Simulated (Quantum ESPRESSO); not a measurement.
# RuAs₂ seen along its three axes

RuAs₂ (space group Pnnm, No. 58), with a = 5.456 Å, b = 6.200 Å and c = 2.979 Å. The picture shows the structure after relaxing cell and atoms with vdW-DF in Quantum ESPRESSO.

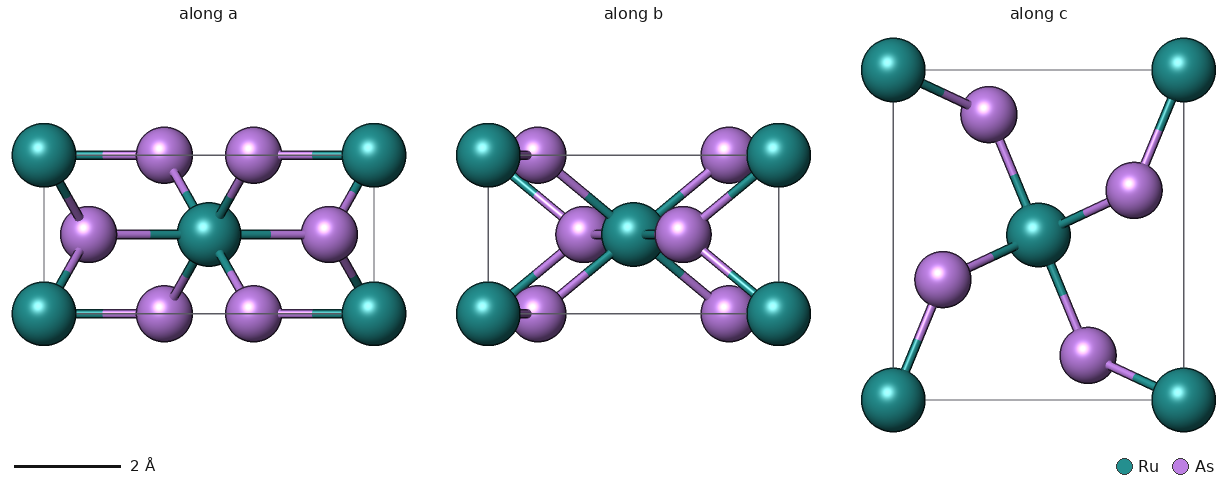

All three outlines are rectangles: b and c (6.20 by 2.98 Å) down a, a and c (5.46 by 2.98 Å) down b and a and b (5.46 by 6.20 Å) down c.

Atoms that lie behind one another merge in such a view: the 15 balls drawn show at 11 places down a, 11 places down b and 9 places down c.

Run time: 5.2 min on 4 MPI ranks of Arm Neoverse V1, shared host (Quantum ESPRESSO's pw.x, cell relaxation, vdW-DF-cx, As2Ru, 6 atoms, k-mesh 6×4×8, cutoff 612.3 eV).

[This study's Quantum ESPRESSO runs used version 7.5.]
